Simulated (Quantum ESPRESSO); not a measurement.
# PRu: spin-resolved density of states

Where do the states of the two spins of PRu lie?

Main program and level: Quantum ESPRESSO 7.5; PBEsol; plane waves with GBRV 1.5 PBEsol potentials, no spin-orbit coupling.

### 1. The structure

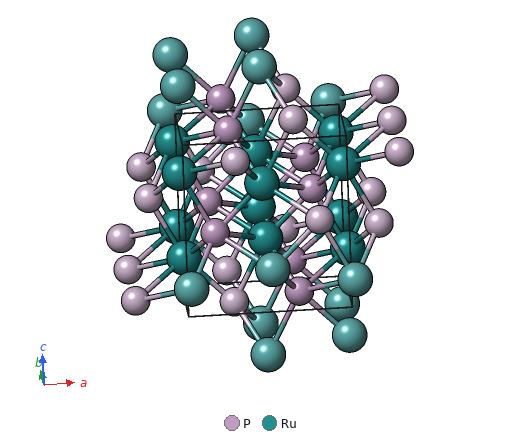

Start, viewed slightly off an axis; phosphorus pink, ruthenium teal. 1×2×1 cells are drawn. Some periodic images of atoms are drawn too.

The cell comes from Materials Project 2023-11-01, a database of computed structures, and need not be the stable phase.

### 2. Ground-state run

This state came out lowest in a comparison of starts that is told elsewhere.

The input, pw.in:

```
&CONTROL
  calculation = 'scf'
  prefix = 'pwscf'
  outdir = './tmp'
  pseudo_dir = './pseudo'
  disk_io = 'low'
/
&SYSTEM
  ibrav = 0
  celldm(1) = 8
  nat = 8
  ntyp = 2
  ecutwfc = 40
  ecutrho = 280
  nbnd = 62
  occupations = 'smearing'
  smearing = 'fd'
  degauss = 0.00734986
  nspin = 2
  starting_magnetization(1) = 0
  starting_magnetization(2) = 0.0938
/
&ELECTRONS
  conv_thr = 1.6d-08
  electron_maxstep = 150
  mixing_beta = 0.3
/
ATOMIC_SPECIES
P      30.9738 p_pbesol_v1.5.uspp.F.UPF
Ru    101.0700 ru_pbesol_v1.2.uspp.F.UPF
CELL_PARAMETERS alat
   1.3070732433512    0.0000000000000    0.0000000000000
   0.0000000000000    0.7523317058016    0.0000000000000
   0.0000000000000    0.0000000000000    1.4483009333578
ATOMIC_POSITIONS crystal
P       0.6897115700    0.2500000000    0.0658552800
P       0.3102884300    0.7500000000    0.9341447200
P       0.1897115700    0.2500000000    0.4341447200
P       0.8102884300    0.7500000000    0.5658552800
Ru      0.4860591900    0.2500000000    0.7071238800
Ru      0.5139408100    0.7500000000    0.2928761200
Ru      0.9860591900    0.2500000000    0.7928761200
Ru      0.0139408100    0.7500000000    0.2071238800
K_POINTS automatic
6 8 4 0 0 0
```

Launch:

```sh
> OMP_NUM_THREADS=1 mpirun -n 4 pw.x -nk 4 -in pw.in > pw.out
```

The program printed:

```text
Program PWSCF v.7.5 starts

     Message from routine setup:
     using ibrav=0 with symmetry is DISCOURAGED, use correct ibrav instead

     K-points division:     npool     =       4
     Subspace diagonalization in iterative solution of the eigenvalue problem:

     bravais-lattice index     =            0
     lattice parameter (alat)  =       8.0000  a.u.
     unit-cell volume          =     729.1856 (a.u.)^3
     number of atoms/cell      =            8
     number of atomic types    =            2
     number of electrons       =        84.00
     number of Kohn-Sham states=           62
     kinetic-energy cutoff     =      40.0000  Ry
     charge density cutoff     =     280.0000  Ry
     scf convergence threshold =      1.6E-08
     mixing beta               =       0.3000
     number of iterations used =            8  plain     mixing
     Exchange-correlation= SLA  PW   PSX  PSC
                           (   1   4  10   8   0   0   0)

     celldm(1)=   8.000000  celldm(2)=   0.000000  celldm(3)=   0.000000
     celldm(4)=   0.000000  celldm(5)=   0.000000  celldm(6)=   0.000000

     crystal axes: (cart. coord. in units of alat)
               a(1) = (   1.307073   0.000000   0.000000 )
               a(2) = (   0.000000   0.752332   0.000000 )
               a(3) = (   0.000000   0.000000   1.448301 )

     reciprocal axes: (cart. coord. in units 2 pi/alat)
               b(1) = (  0.765068  0.000000  0.000000 )
               b(2) = (  0.000000  1.329201  0.000000 )
               b(3) = (  0.000000  0.000000  0.690464 )

     PseudoPot. # 1 for P  read from file:
     p_pbesol_v1.5.uspp.F.UPF
     Pseudo is Ultrasoft + core correction, Zval =  5.0

     PseudoPot. # 2 for Ru read from file:
     ru_pbesol_v1.2.uspp.F.UPF
     Pseudo is Ultrasoft + core correction, Zval = 16.0

     atomic species   valence    mass     pseudopotential
     P                 5.00    30.97380     P ( 1.00)
     Ru               16.00   101.07000     Ru( 1.00)

     Starting magnetic structure
     atomic species   magnetization
     P               0.000
     Ru              0.094

      8 Sym. Ops., with inversion, found ( 6 have fractional translation)

   Cartesian axes

     site n.     atom                  positions (alat units)
         1        P      tau(   1) = (   0.9015035   0.1880829   0.0953783  )
         2        P      tau(   2) = (   0.4055697   0.5642488   1.3529227  )
         3        P      tau(   3) = (   0.2479669   0.1880829   0.6287722  )
         4        P      tau(   4) = (   1.0591063   0.5642488   0.8195287  )
         5        Ru     tau(   5) = (   0.6353150   0.1880829   1.0241282  )
         6        Ru     tau(   6) = (   0.6717583   0.5642488   0.4241728  )
         7        Ru     tau(   7) = (   1.2888516   0.1880829   1.1483232  )
         8        Ru     tau(   8) = (   0.0182217   0.5642488   0.2999777  )

     number of k points=    60  Fermi-Dirac smearing, width (Ry)=  0.0073
                       cart. coord. in units 2pi/alat
        k(    1) = (   0.0000000   0.0000000   0.0000000), wk =   0.0052083
        k(    2) = (   0.0000000   0.0000000   0.1726161), wk =   0.0104167
        k(    3) = (   0.0000000   0.0000000  -0.3452321), wk =   0.0052083
        k(    4) = (   0.0000000   0.1661501   0.0000000), wk =   0.0104167
        k(    5) = (   0.0000000   0.1661501   0.1726161), wk =   0.0208333
        [... 55 further k-points ...]

     Dense  grid:    57675 G-vectors     FFT dimensions: (  60,  36,  64)

     Smooth grid:    24917 G-vectors     FFT dimensions: (  48,  30,  48)

     Generating pointlists ...
     new r_m :   0.2268 (alat units)  1.8147 (a.u.) for type    1
     new r_m :   0.2268 (alat units)  1.8147 (a.u.) for type    2

     Initial potential from superposition of free atoms

     starting charge      79.9993, renormalised to      84.0000

     negative rho (up, down):  1.613E-01 1.335E-01
     Starting wfcs are   68 randomized atomic wfcs

     Self-consistent Calculation

     iteration #  1     ecut=    40.00 Ry     beta= 0.30
     Davidson diagonalization with overlap
     ethr =  1.00E-02,  avg # of iterations =  5.2

     negative rho (up, down):  1.566E-01 1.380E-01

     total energy              =    -837.73321244 Ry
     estimated scf accuracy    <       6.91685889 Ry

     total magnetization       =     1.73 Bohr mag/cell
     absolute magnetization    =     2.07 Bohr mag/cell

     iteration #  2     ecut=    40.00 Ry     beta= 0.30
     Davidson diagonalization with overlap
     ethr =  8.23E-03,  avg # of iterations =  2.0

     negative rho (up, down):  1.534E-01 1.398E-01

     total energy              =    -839.18593412 Ry
     estimated scf accuracy    <       0.81182135 Ry

     total magnetization       =     1.11 Bohr mag/cell
     absolute magnetization    =     1.65 Bohr mag/cell

     [... further iterations left out ...]

     iteration # 13     ecut=    40.00 Ry     beta= 0.30
     Davidson diagonalization with overlap
     ethr =  1.80E-10,  avg # of iterations =  6.7

     negative rho (up, down):  1.460E-01 1.459E-01

     total energy              =    -839.28170304 Ry
     estimated scf accuracy    <       0.00000003 Ry

     total magnetization       =    -0.00 Bohr mag/cell
     absolute magnetization    =     0.00 Bohr mag/cell

     iteration # 14     ecut=    40.00 Ry     beta= 0.30
     Davidson diagonalization with overlap
     ethr =  3.09E-11,  avg # of iterations =  3.4

     negative rho (up, down):  1.460E-01 1.460E-01

     Magnetic moment per site  (integrated on atomic sphere of radius R)
     atom   1 (R=0.227)  charge=  2.8014  magn=  0.0000
     atom   2 (R=0.227)  charge=  2.8014  magn=  0.0000
     atom   3 (R=0.227)  charge=  2.8014  magn=  0.0000
     atom   4 (R=0.227)  charge=  2.8014  magn=  0.0000
     atom   5 (R=0.227)  charge= 12.9557  magn= -0.0002
     atom   6 (R=0.227)  charge= 12.9557  magn= -0.0002
     atom   7 (R=0.227)  charge= 12.9557  magn= -0.0002
     atom   8 (R=0.227)  charge= 12.9557  magn= -0.0002

     End of self-consistent calculation

     Number of k-points >= 100: set verbosity='high' to print the bands.

     the Fermi energy is    17.9387 ev

!    total energy              =    -839.28170307 Ry
     estimated scf accuracy    <          3.4E-09 Ry
     smearing contrib. (-TS)   =      -0.01033199 Ry
     internal energy E=F+TS    =    -839.27137108 Ry

     The total energy is F=E-TS. E is the sum of the following terms:
     one-electron contribution =    -239.77926207 Ry
     hartree contribution      =     171.27419347 Ry
     xc contribution           =    -127.49733374 Ry
     ewald contribution        =    -643.26896874 Ry

     total magnetization       =    -0.00 Bohr mag/cell
     absolute magnetization    =     0.00 Bohr mag/cell

     convergence has been achieved in  14 iterations

=------------------------------------------------------------------------------=
   JOB DONE.
=------------------------------------------------------------------------------=
```

Elapsed: 3.4 min, on 4 MPI ranks of Arm Neoverse V1, shared host; peak memory 0.76 GiB; 14 min of CPU time.

Spin moment in the atom's sphere by atom:

| atom | spin moment in the atom's sphere (μB) |
| --- | --- |
| P1 | 0.0000 |
| P2 | 0.0000 |
| P3 | 0.0000 |
| P4 | 0.0000 |
| Ru5 | -0.0002 |
| Ru6 | -0.0002 |
| Ru7 | -0.0002 |
| Ru8 | -0.0002 |

Numbers from this step:

| Item | Value |
| --- | --- |
| smearing term TS | 0.1406 eV |
| magnetization | 0 μB |
| absolute magnetization | 0 μB |
| final state | non-magnetic |

### 3. Projected density of states

The input, projwfc.in:

```
&PROJWFC
  prefix = 'pwscf'
  outdir = './tmp'
  filpdos = 'pdos'
  ngauss = 0
  degauss = 0.01
  DeltaE = 0.05
  Emin = 8.94
  Emax = 22.94
/
```

Launch:

```sh
> OMP_NUM_THREADS=1 mpirun -n 4 projwfc.x -nk 4 -in projwfc.in > projwfc.out
```

The program printed:

```text
[banner, memory and clock lines left out]
Program PROJWFC v.7.5 starts

     [... lines left out ...]
     IMPORTANT: XC functional enforced from input :
     Exchange-correlation= PBESOL
                           (   1   4  10   8   0   0   0)
     Any further DFT definition will be discarded
     Please, verify this is what you really want

     G-vector sticks info

     negative rho (up, down):  1.460E-01 1.460E-01

     Gaussian broadening (read from input): ngauss,degauss=   0    0.010000

     Calling projwave ....

  Problem Sizes
  natomwfc =           68
  nbnd     =           62
  nkstot   =          120
  npwx     =         3148
  nkb      =          144

     Atomic states used for projection
     (read from pseudopotential files):

     state #   1: atom   1 (P  ), wfc  1 (l=0 m= 1)
     state #   2: atom   1 (P  ), wfc  2 (l=1 m= 1)
     state #   3: atom   1 (P  ), wfc  2 (l=1 m= 2)
     state #   4: atom   1 (P  ), wfc  2 (l=1 m= 3)
     state #   5: atom   2 (P  ), wfc  1 (l=0 m= 1)
     state #   6: atom   2 (P  ), wfc  2 (l=1 m= 1)
     state #   7: atom   2 (P  ), wfc  2 (l=1 m= 2)
     state #   8: atom   2 (P  ), wfc  2 (l=1 m= 3)
     state #   9: atom   3 (P  ), wfc  1 (l=0 m= 1)
     state #  10: atom   3 (P  ), wfc  2 (l=1 m= 1)
     state #  11: atom   3 (P  ), wfc  2 (l=1 m= 2)
     state #  12: atom   3 (P  ), wfc  2 (l=1 m= 3)
     state #  13: atom   4 (P  ), wfc  1 (l=0 m= 1)
     state #  14: atom   4 (P  ), wfc  2 (l=1 m= 1)
     state #  15: atom   4 (P  ), wfc  2 (l=1 m= 2)
     state #  16: atom   4 (P  ), wfc  2 (l=1 m= 3)
     state #  17: atom   5 (Ru ), wfc  1 (l=0 m= 1)
     state #  18: atom   5 (Ru ), wfc  2 (l=1 m= 1)
     state #  19: atom   5 (Ru ), wfc  2 (l=1 m= 2)
     state #  20: atom   5 (Ru ), wfc  2 (l=1 m= 3)
     state #  21: atom   5 (Ru ), wfc  3 (l=2 m= 1)
     state #  22: atom   5 (Ru ), wfc  3 (l=2 m= 2)
     state #  23: atom   5 (Ru ), wfc  3 (l=2 m= 3)
     state #  24: atom   5 (Ru ), wfc  3 (l=2 m= 4)
     state #  25: atom   5 (Ru ), wfc  3 (l=2 m= 5)
     state #  26: atom   5 (Ru ), wfc  4 (l=0 m= 1)
     state #  27: atom   5 (Ru ), wfc  5 (l=1 m= 1)
     state #  28: atom   5 (Ru ), wfc  5 (l=1 m= 2)
     state #  29: atom   5 (Ru ), wfc  5 (l=1 m= 3)
     state #  30: atom   6 (Ru ), wfc  1 (l=0 m= 1)
     state #  31: atom   6 (Ru ), wfc  2 (l=1 m= 1)
     state #  32: atom   6 (Ru ), wfc  2 (l=1 m= 2)
     state #  33: atom   6 (Ru ), wfc  2 (l=1 m= 3)
     state #  34: atom   6 (Ru ), wfc  3 (l=2 m= 1)
     state #  35: atom   6 (Ru ), wfc  3 (l=2 m= 2)
     state #  36: atom   6 (Ru ), wfc  3 (l=2 m= 3)
     state #  37: atom   6 (Ru ), wfc  3 (l=2 m= 4)
     state #  38: atom   6 (Ru ), wfc  3 (l=2 m= 5)
     state #  39: atom   6 (Ru ), wfc  4 (l=0 m= 1)
     state #  40: atom   6 (Ru ), wfc  5 (l=1 m= 1)
[...]
state #  53: atom   7 (Ru ), wfc  5 (l=1 m= 1)
     state #  54: atom   7 (Ru ), wfc  5 (l=1 m= 2)
     state #  55: atom   7 (Ru ), wfc  5 (l=1 m= 3)
     state #  56: atom   8 (Ru ), wfc  1 (l=0 m= 1)
     state #  57: atom   8 (Ru ), wfc  2 (l=1 m= 1)
     state #  58: atom   8 (Ru ), wfc  2 (l=1 m= 2)
     state #  59: atom   8 (Ru ), wfc  2 (l=1 m= 3)
     state #  60: atom   8 (Ru ), wfc  3 (l=2 m= 1)
     state #  61: atom   8 (Ru ), wfc  3 (l=2 m= 2)
     state #  62: atom   8 (Ru ), wfc  3 (l=2 m= 3)
     state #  63: atom   8 (Ru ), wfc  3 (l=2 m= 4)
     state #  64: atom   8 (Ru ), wfc  3 (l=2 m= 5)
     state #  65: atom   8 (Ru ), wfc  4 (l=0 m= 1)
     state #  66: atom   8 (Ru ), wfc  5 (l=1 m= 1)
     state #  67: atom   8 (Ru ), wfc  5 (l=1 m= 2)
     state #  68: atom   8 (Ru ), wfc  5 (l=1 m= 3)

 [... projections of the bands left out ...]

Lowdin Charges:

     Atom #   1: total charge =   4.0150, s =  1.1311, p =  2.8840, d =  0.0000,
                 spin up      =   2.0076, s =  0.5656,
                 spin up      =   2.0076, p =  1.4420, pz=  0.4969, px=  0.4725, py=  0.4727,
                 spin up      =   2.0076, d =  0.0000, dz2=  0.0000, dxz=  0.0000, dyz=  0.0000, dx2-y2=  0.0000, dxy=  0.0000,
                 spin down    =   2.0075, s =  0.5655,
                 spin down    =   2.0075, p =  1.4419, pz=  0.4969, px=  0.4724, py=  0.4727,
                 spin down    =   2.0075, d =  0.0000, dz2=  0.0000, dxz=  0.0000, dyz=  0.0000, dx2-y2=  0.0000, dxy=  0.0000,
                 polarization =   0.0001, s =  0.0000, p =  0.0001, d =  0.0000,
     Atom #   2: total charge =   4.0150, s =  1.1311, p =  2.8840, d =  0.0000,
                 spin up      =   2.0076, s =  0.5656,
                 spin up      =   2.0076, p =  1.4420, pz=  0.4969, px=  0.4725, py=  0.4727,
                 spin up      =   2.0076, d =  0.0000, dz2=  0.0000, dxz=  0.0000, dyz=  0.0000, dx2-y2=  0.0000, dxy=  0.0000,
                 spin down    =   2.0075, s =  0.5655,
                 spin down    =   2.0075, p =  1.4419, pz=  0.4969, px=  0.4724, py=  0.4727,
                 spin down    =   2.0075, d =  0.0000, dz2=  0.0000, dxz=  0.0000, dyz=  0.0000, dx2-y2=  0.0000, dxy=  0.0000,
                 polarization =   0.0001, s =  0.0000, p =  0.0001, d =  0.0000,
     Atom #   3: total charge =   4.0150, s =  1.1311, p =  2.8840, d =  0.0000,
                 spin up      =   2.0076, s =  0.5656,
                 spin up      =   2.0076, p =  1.4420, pz=  0.4969, px=  0.4725, py=  0.4727,
                 spin up      =   2.0076, d =  0.0000, dz2=  0.0000, dxz=  0.0000, dyz=  0.0000, dx2-y2=  0.0000, dxy=  0.0000,
                 spin down    =   2.0075, s =  0.5655,
                 spin down    =   2.0075, p =  1.4419, pz=  0.4969, px=  0.4724, py=  0.4727,
                 spin down    =   2.0075, d =  0.0000, dz2=  0.0000, dxz=  0.0000, dyz=  0.0000, dx2-y2=  0.0000, dxy=  0.0000,
                 polarization =   0.0001, s =  0.0000, p =  0.0001, d =  0.0000,
     Atom #   4: total charge =   4.0150, s =  1.1311, p =  2.8840, d =  0.0000,
                 spin up      =   2.0076, s =  0.5656,
                 spin up      =   2.0076, p =  1.4420, pz=  0.4969, px=  0.4725, py=  0.4727,
                 spin up      =   2.0076, d =  0.0000, dz2=  0.0000, dxz=  0.0000, dyz=  0.0000, dx2-y2=  0.0000, dxy=  0.0000,
                 spin down    =   2.0075, s =  0.5655,
                 spin down    =   2.0075, p =  1.4419, pz=  0.4969, px=  0.4724, py=  0.4727,
                 spin down    =   2.0075, d =  0.0000, dz2=  0.0000, dxz=  0.0000, dyz=  0.0000, dx2-y2=  0.0000, dxy=  0.0000,
                 polarization =   0.0001, s =  0.0000, p =  0.0001, d =  0.0000,
     Atom #   5: total charge =  16.8390, s =  2.3877, p =  7.3367, d =  7.1146,
                 spin up      =   8.4194, s =  1.1939,
                 spin up      =   8.4194, p =  3.6683, pz=  1.2383, px=  1.2276, py=  1.2025,
                 spin up      =   8.4194, d =  3.5572, dz2=  0.7218, dxz=  0.7291, dyz=  0.6984, dx2-y2=  0.6346, dxy=  0.7732,
                 spin down    =   8.4196, s =  1.1939,
                 spin down    =   8.4196, p =  3.6683, pz=  1.2383, px=  1.2276, py=  1.2025,
                 spin down    =   8.4196, d =  3.5574, dz2=  0.7219, dxz=  0.7291, dyz=  0.6985, dx2-y2=  0.6347, dxy=  0.7732,
                 polarization =  -0.0003, s = -0.0000, p = -0.0000, d = -0.0003,
     Atom #   6: total charge =  16.8390, s =  2.3877, p =  7.3367, d =  7.1146,
                 spin up      =   8.4194, s =  1.1939,
                 spin up      =   8.4194, p =  3.6683, pz=  1.2383, px=  1.2276, py=  1.2025,
                 spin up      =   8.4194, d =  3.5572, dz2=  0.7218, dxz=  0.7291, dyz=  0.6984, dx2-y2=  0.6346, dxy=  0.7732,
                 spin down    =   8.4196, s =  1.1939,
                 spin down    =   8.4196, p =  3.6683, pz=  1.2383, px=  1.2276, py=  1.2025,
                 spin down    =   8.4196, d =  3.5574, dz2=  0.7219, dxz=  0.7291, dyz=  0.6985, dx2-y2=  0.6347, dxy=  0.7732,
                 polarization =  -0.0003, s = -0.0000, p = -0.0000, d = -0.0003,
     Atom #   7: total charge =  16.8390, s =  2.3877, p =  7.3367, d =  7.1146,
                 spin up      =   8.4194, s =  1.1939,
                 spin up      =   8.4194, p =  3.6683, pz=  1.2383, px=  1.2276, py=  1.2025,
                 spin up      =   8.4194, d =  3.5572, dz2=  0.7218, dxz=  0.7291, dyz=  0.6984, dx2-y2=  0.6346, dxy=  0.7732,
                 spin down    =   8.4196, s =  1.1939,
                 spin down    =   8.4196, p =  3.6683, pz=  1.2383, px=  1.2276, py=  1.2025,
                 spin down    =   8.4196, d =  3.5574, dz2=  0.7219, dxz=  0.7291, dyz=  0.6985, dx2-y2=  0.6347, dxy=  0.7732,
                 polarization =  -0.0003, s = -0.0000, p = -0.0000, d = -0.0003,
     Atom #   8: total charge =  16.8390, s =  2.3877, p =  7.3367, d =  7.1146,
                 spin up      =   8.4194, s =  1.1939,
                 spin up      =   8.4194, p =  3.6683, pz=  1.2383, px=  1.2276, py=  1.2025,
                 spin up      =   8.4194, d =  3.5572, dz2=  0.7218, dxz=  0.7291, dyz=  0.6984, dx2-y2=  0.6346, dxy=  0.7732,
                 spin down    =   8.4196, s =  1.1939,
                 spin down    =   8.4196, p =  3.6683, pz=  1.2383, px=  1.2276, py=  1.2025,
                 spin down    =   8.4196, d =  3.5574, dz2=  0.7219, dxz=  0.7291, dyz=  0.6985, dx2-y2=  0.6347, dxy=  0.7732,
                 polarization =  -0.0003, s = -0.0000, p = -0.0000, d = -0.0003,
     Spilling Parameter:   0.0070
```

It took 5.2 s on 4 MPI ranks; peak memory 0.37 GiB; 23 s of CPU time.

The density of states has structure finer than the step of the table below, so its rows give means over 1 eV, whole bins alone (the curve runs from -9.00 to 5.05 eV). Peaks (eV: height): up -4.1: 4.07, -3.0: 4.02, -2.6: 4, -1.2: 4.87; down -4.1: 4.07, -3.0: 4.02, -2.6: 4, -1.2: 4.87; P1 p up -6.7: 0.387, -5.4: 0.349, 2.6: 0.269, 3.3: 0.323; P1 p down -6.7: 0.387, -5.4: 0.349, 2.6: 0.269, 3.3: 0.323; Ru5 d up -4.1: 0.617, -2.6: 0.799, -1.2: 1.06, 0.1: 0.6.

Gaussian broadening of 0.136 eV on the SCF mesh. Table of density of states by energy, zero at the Fermi level; means over each step; values in states/eV/cell:

| energy (eV) | up | down | P1 p up | P1 p down | Ru5 d up | Ru5 d down |
| --- | --- | --- | --- | --- | --- | --- |
| -8 | 0.250 | 0.250 | 0.0338 | 0.0338 | 0.0164 | 0.0164 |
| -7 | 2.25 | 2.25 | 0.287 | 0.287 | 0.161 | 0.161 |
| -6 | 2.01 | 2.01 | 0.223 | 0.223 | 0.199 | 0.199 |
| -5 | 3.56 | 3.56 | 0.315 | 0.315 | 0.471 | 0.471 |
| -4 | 3.59 | 3.59 | 0.241 | 0.241 | 0.521 | 0.521 |
| -3 | 3.44 | 3.44 | 0.136 | 0.136 | 0.612 | 0.612 |
| -2 | 2.55 | 2.55 | 0.0458 | 0.0458 | 0.536 | 0.536 |
| -1 | 3.32 | 3.32 | 0.0490 | 0.0490 | 0.715 | 0.715 |
| 0 | 1.85 | 1.85 | 0.0448 | 0.0448 | 0.383 | 0.383 |
| 1 | 1.72 | 1.72 | 0.0963 | 0.0963 | 0.270 | 0.270 |
| 2 | 2.50 | 2.50 | 0.199 | 0.199 | 0.306 | 0.306 |
| 3 | 2.15 | 2.15 | 0.217 | 0.217 | 0.216 | 0.216 |
| 4 | 2.11 | 2.11 | 0.230 | 0.230 | 0.183 | 0.183 |

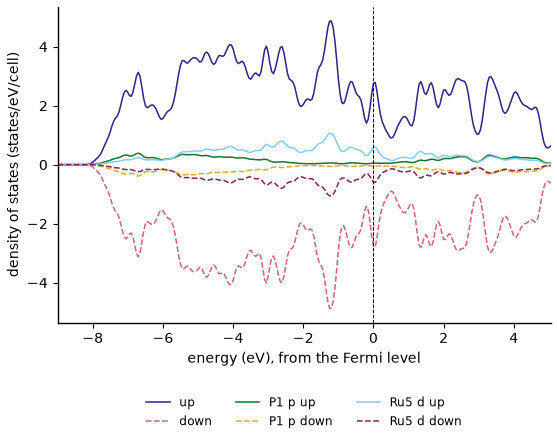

Density of states, plotted against energy. Down spins are drawn negative.

### 4. Summary of results

```
state                      : non-magnetic
largest moment in a sphere : 2.2e-4 μB
```

Distinct peaks of the density of states (up) stand at -6.70, -4.10, -3.05, -2.60 and -1.20 eV; the one at -1.20 eV is strongest. These are Kohn–Sham states without spin–orbit coupling, on the mesh of the self-consistent run. Energies are free energies at an electronic temperature of 1160 K, which lowers moments and differences where the moments are itinerant.

[Logs and program files are shortened in this print: banners, set-up blocks, solver, clock and traceback lines can be left out without a mark of their own.]

[Logs are printed without paths, hosts, clocks, repeated set-up lines and the standing remarks that a program may print on its own settings, such as how far it seeks lower states.]

[Hosts, paths, dates, database ids (printed as entryN), source tags and the programs' standing remarks are cut or masked in the printed files.]

[Where a cell is said to come from a database of computed structures, the database is the Materials Project.]
